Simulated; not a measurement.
# The band structure of TiSi₂

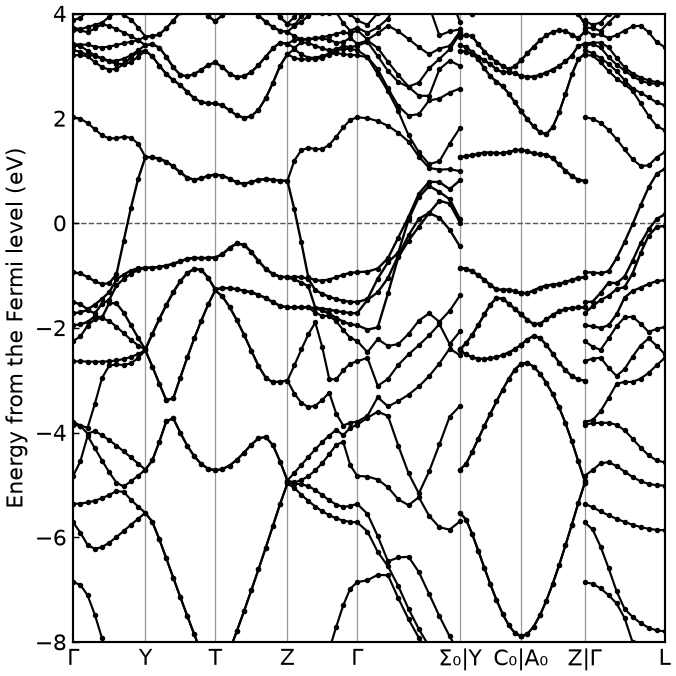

Zhiqinite (TiSi₂), orthorhombic, space group Fddd (No. 70), with a = 4.773 Å, b = 8.236 Å and c = 8.523 Å. The plot shows bands calculated with the PBE functional (a plane-wave cutoff of 420 eV and 10 × 10 × 10 k-points). Dots are the computed points. Zero is the Fermi level.

There is no gap: four bands pass through the Fermi level on the path. The lowest of them runs from −2.41 eV at Y to 0.19 eV between Σ₀ and Γ (about 30 % of the way from Σ₀). Another, higher up, runs from −1.72 eV between Γ and Y (about 30 % of the way from Γ) to 0.43 eV between Σ₀ and Γ (about 20 % of the way from Σ₀).

Cost of the run (SCF, bands and DOS, PBE, TiSi2, 6 atoms, k-mesh 10×10×10, cutoff 420 eV, dense mesh 16×16×16): 54 s of wall time on 2 threads of Arm Neoverse V1, shared host.
